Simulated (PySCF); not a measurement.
Run report: C₃H₇F, single-point calculation

- system: C₃H₇F
- method: B3LYP/cc-pVDZ, RKS (PySCF 2.14.0)

A bond length was changed on purpose from its optimised value.

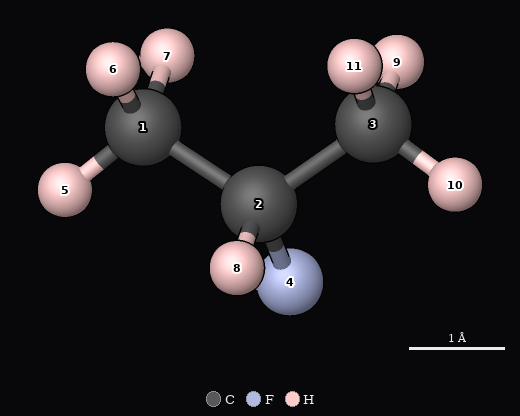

Fig. 1: The input geometry (ball-and-stick view, seen at a tilt; atoms are numbered from 1 in the order of the input).

## Results in brief

```json
{"quantity": "outcome", "value": "converged"}
{"quantity": "total energy", "value": "−218.375474 hartree"}
{"quantity": "basis functions", "value": "91"}
{"quantity": "HOMO", "value": "−8.67 eV"}
{"quantity": "LUMO", "value": "1.52 eV"}
{"quantity": "dipole moment", "value": "1.74 D"}
{"quantity": "hardware", "value": "1 thread of Intel Xeon @ 2.70GHz, 189 GiB of memory available, shared host"}
{"quantity": "wall time", "value": "28 s"}
{"quantity": "peak memory", "value": "0.46 GiB"}
```

## Input file (input.py)
```python
from pyscf import gto, dft

mol = gto.M(
    atom='mol.xyz',
    verbose=4,
    basis='cc-pvdz',
    charge=0,
    max_memory=1860,
)

calc0 = dft.RKS(mol)
calc0.xc = 'b3lyp'
calc0.conv_tol = 1e-10
calc0.grids.level = 5
calc0.kernel()
if not calc0.converged:
    calc0 = calc0.newton().run(calc0.mo_coeff, calc0.mo_occ)

e_final = calc0.e_tot
print('E(%s) = %.9f' % ('B3LYP', e_final))
```

## File mol.xyz
```
11
C3H7F
C     -0.375854     1.045280    -0.620036
C     -0.620954    -0.306420     0.001664
C      0.485046    -0.766020     0.917664
F     -0.755454    -1.242220    -1.025436
H     -1.183254     1.303580    -1.307036
H     -0.321954     1.814280     0.153964
H      0.707700     1.043900    -1.256000
H     -1.577954    -0.307020     0.536664
H      1.437146    -0.788520     0.382364
H      0.275946    -1.766520     1.299564
H      0.581446    -0.085420     1.766764
```

Launch command:
```bash
OMP_NUM_THREADS=1 python input.py
```

## The program's output
```
PySCF version 2.14.0

[INPUT] num. atoms = 11
[INPUT] num. electrons = 34
[INPUT] charge = 0
[INPUT] spin (= nelec alpha-beta = 2S) = 0
[INPUT] symmetry False subgroup None
[INPUT] Mole.unit = angstrom
[INPUT] Symbol           X                Y                Z      unit          X                Y                Z       unit  Magmom
[INPUT]  1 C     -0.375854000000   1.045280000000  -0.620036000000 AA   -0.710261122822   1.975292923485  -1.171698227371 Bohr   0.0
[INPUT]  2 C     -0.620954000000  -0.306420000000   0.001664000000 AA   -1.173432995953  -0.579049879089   0.003144504271 Bohr   0.0
[INPUT]  3 C      0.485046000000  -0.766020000000   0.917664000000 AA    0.916604097816  -1.447568005939   1.734133634373 Bohr   0.0
[INPUT]  4 F     -0.755454000000  -1.242220000000  -1.025436000000 AA   -1.427601159707  -2.347455586457  -1.937793198269 Bohr   0.0
[INPUT]  5 H     -1.183254000000   1.303580000000  -1.307036000000 AA   -2.236025995796   2.463409181461  -2.469940074947 Bohr   0.0
[INPUT]  6 H     -0.321954000000   1.814280000000   0.153964000000 AA   -0.608404884708   3.428492313276   0.290949793043 Bohr   0.0
[INPUT]  7 H      0.707700000000   1.043900000000  -1.256000000000 AA    1.337359178355   1.972685101433  -2.373496012454 Bohr   0.0
[INPUT]  8 H     -1.577954000000  -0.307020000000   0.536664000000 AA   -2.981900897162  -0.580183714764   1.014147980914 Bohr   0.0
[INPUT]  9 H      1.437146000000  -0.788520000000   0.382364000000 AA    2.715812341014  -1.490086843742   0.722563239893 Bohr   0.0
[INPUT] 10 H      0.275946000000  -1.766520000000   1.299564000000 AA    0.521462365169  -3.338238993567   2.455820041344 Bohr   0.0
[INPUT] 11 H      0.581446000000  -0.085420000000   1.766764000000 AA    1.098773696224  -0.161420405560   3.338700086741 Bohr   0.0

nuclear repulsion = 132.459215839883
number of shells = 41
number of NR pGTOs = 153
number of NR cGTOs = 91
basis = cc-pvdz
ecp = {}

******** <class 'pyscf.dft.rks.RKS'> ********
method = RKS
initial guess = minao
damping factor = 0
level_shift factor = 0
DIIS = <class 'pyscf.scf.diis.CDIIS'>
diis_start_cycle = 1
diis_space = 8
diis_damp = 0
SCF conv_tol = 1e-10
SCF conv_tol_grad = None
SCF max_cycles = 50
direct_scf = True
direct_scf_tol = 1e-13
XC library pyscf.dft.libxc version 7.0.0
    S. Lehtola, C. Steigemann, M. J.T. Oliveira, and M. A.L. Marques.,  SoftwareX 7, 1–5 (2018)
XC functionals = b3lyp
    P. J. Stephens, F. J. Devlin, C. F. Chabalowski, and M. J. Frisch.,  J. Phys. Chem. 98, 11623 (1994)
radial grids:
    Treutler-Ahlrichs [JCP 102, 346 (1995); DOI:10.1063/1.469408] (M4) radial grids

becke partition: Becke, JCP 88, 2547 (1988); DOI:10.1063/1.454033
pruning grids: <function nwchem_prune>
grids dens level: 5
symmetrized grids: False
atomic radii adjust function: <function treutler_atomic_radii_adjust>
small_rho_cutoff = 0
Set gradient conv threshold to 1e-05
Initial guess from minao.
tot grids = 337592
init E= -218.47883516784
  HOMO = -0.360166928632376  LUMO = 0.0164994876575189  gap/eV = 10.24962
cycle= 1 E= -218.313132701795  delta_E= 0.166  |g|= 0.564  |ddm|= 2.81
  HOMO = -0.215520346728975  LUMO = 0.0682178149182384  gap/eV = 7.72091
cycle= 2 E= -218.266770824674  delta_E= 0.0464  |g|= 0.79  |ddm|= 1.14
  HOMO = -0.314819589481552  LUMO = 0.0586986010590529  gap/eV = 10.16395
cycle= 3 E= -218.374229381475  delta_E= -0.107  |g|= 0.0744  |ddm|= 0.68
  HOMO = -0.319300985619842  LUMO = 0.0545938982708432  gap/eV = 10.17420
cycle= 4 E= -218.375306294105  delta_E= -0.00108  |g|= 0.0267  |ddm|= 0.073
  HOMO = -0.318511075535248  LUMO = 0.0559329118293812  gap/eV = 10.18914
cycle= 5 E= -218.37547188633  delta_E= -0.000166  |g|= 0.0029  |ddm|= 0.0226
  HOMO = -0.31864171768913  LUMO = 0.055803148485043  gap/eV = 10.18916
cycle= 6 E= -218.37547346327  delta_E= -1.58e-06  |g|= 0.000991  |ddm|= 0.00288
  HOMO = -0.318637648807418  LUMO = 0.0558215480445936  gap/eV = 10.18955
cycle= 7 E= -218.375473709057  delta_E= -2.46e-07  |g|= 0.000173  |ddm|= 0.00088
  HOMO = -0.318642740563504  LUMO = 0.0558198742969953  gap/eV = 10.18965
cycle= 8 E= -218.375473716773  delta_E= -7.72e-09  |g|= 3.83e-05  |ddm|= 0.000189
  HOMO = -0.318642847394289  LUMO = 0.0558197882917284  gap/eV = 10.18965
cycle= 9 E= -218.375473717204  delta_E= -4.31e-10  |g|= 2.55e-06  |ddm|= 4.53e-05
  HOMO = -0.318642493438398  LUMO = 0.0558197605976396  gap/eV = 10.18964
cycle= 10 E= -218.375473717204  delta_E= -5.68e-14  |g|= 1.44e-06  |ddm|= 3.44e-06
  HOMO = -0.318642779343654  LUMO = 0.0558197938891087  gap/eV = 10.18965
```

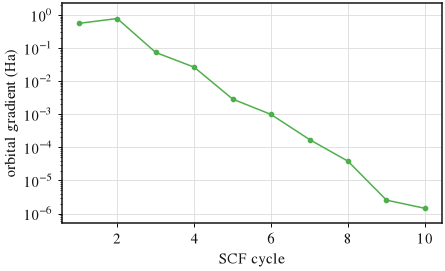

Fig. 2: Convergence of the self-consistent field: orbital gradient against the SCF cycle. The residual falls almost steadily, with no more than small rises.

```
Extra cycle  E= -218.375473717203  delta_E= 9.66e-13  |g|= 1.61e-06  |ddm|= 2.85e-06
converged SCF energy = -218.375473717203
E(B3LYP) = -218.375473717
```

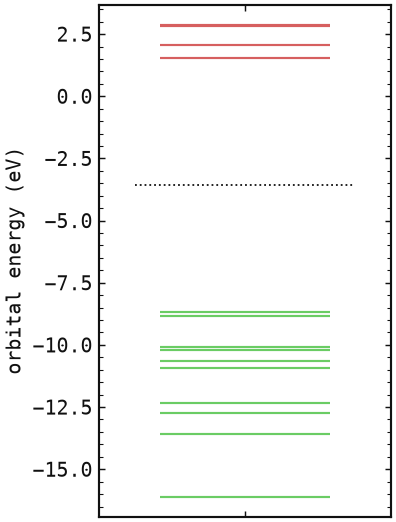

Fig. 3: Orbital energies near the frontier; the dotted line parts filled from empty levels, and levels within 0.02 eV of each other stand side by side. Highest filled −8.67 eV, lowest empty 1.52 eV, 10.19 eV apart.
